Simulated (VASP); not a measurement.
# Where the states of GaN lie

GaN in the hexagonal space group P6₃mc, a = 3.180 Å and c = 5.177 Å. Calculated in VASP with the AM05 functional (12 × 12 × 7 k-points). The cell was relaxed with AM05. Zero is the top of the valence band.

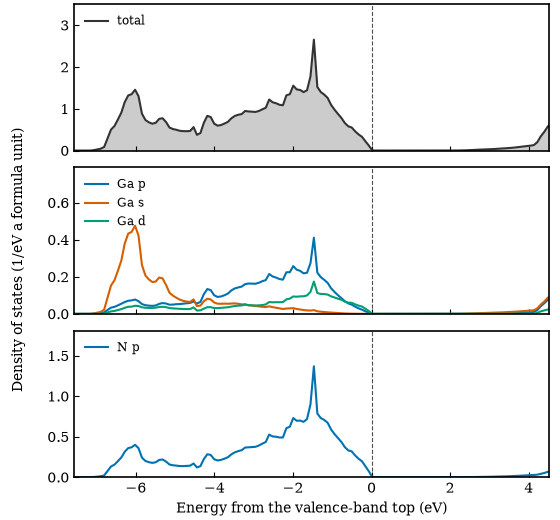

On the mesh of the run the filled and the empty states are 2.02 eV apart. From about −7.1 eV up to zero the filled states follow one another without a break and hold 6 electrons a formula unit; taken together they are mainly N p (about 40 %). The run's other 12 electrons a formula unit lie deeper. AM05 as a rule gives too small a gap, so the measured one is probably larger. Just above the gap the states are so sparse that the curve seems empty up to about 2.6 eV. Shares are parts of the total, and like the curves by orbital they count only what lies inside spheres round the atoms.

Cost of the run (VASP, SCF and DOS, AM05, GaN, 4 atoms, k-mesh 12×12×7, cutoff 520 eV): 39 s of wall time on 4 MPI ranks of AMD EPYC 7R43 (Zen 3), shared host.
